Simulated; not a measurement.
# ε₂ of ZnO by PBEsol, PBE and LDA

Zincite (ZnO), space group P6₃mc (No. 186), a = 3.249 Å and c = 5.206 Å. The same cell was run with PBEsol, PBE and LDA on 12 × 12 × 6 k-points, for independent particles. The plot shows ε₂ for a field along the optic axis.

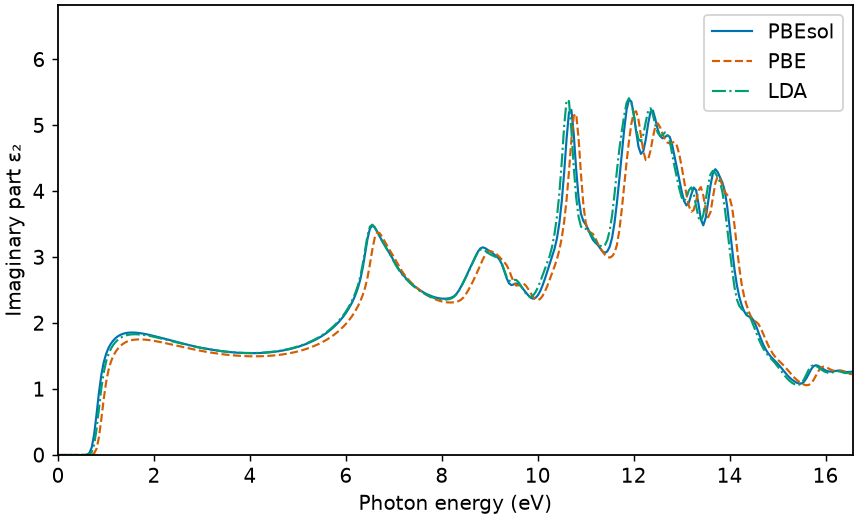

| functional | smallest vertical gap (eV) | ε∞, field along the optic axis |
| --- | --- | --- |
| PBEsol | 0.70 | 5.49 |
| PBE | 0.80 | 5.22 |
| LDA | 0.74 | 5.44 |

PBE opens the widest vertical gap, 0.80 eV, 0.10 eV more than PBEsol, and has the lowest ε∞. Small bumps can be left over from the k-mesh. Excitons are missing, so measured absorption is stronger near its onset. Local fields are left out. All of these functionals as a rule give too small a gap.

Values given without a source come from calculations.

Wall times of the underlying runs (SCF and optical response, ZnO, 4 atoms, k-mesh 8×8×5, cutoff 420 eV, dense mesh 12×12×6), all on 4 threads of Arm Neoverse V2, shared host:

| level | wall time |
| --- | --- |
| PBE | 42 s |
| LDA | 43 s |
| PBEsol | 44 s |
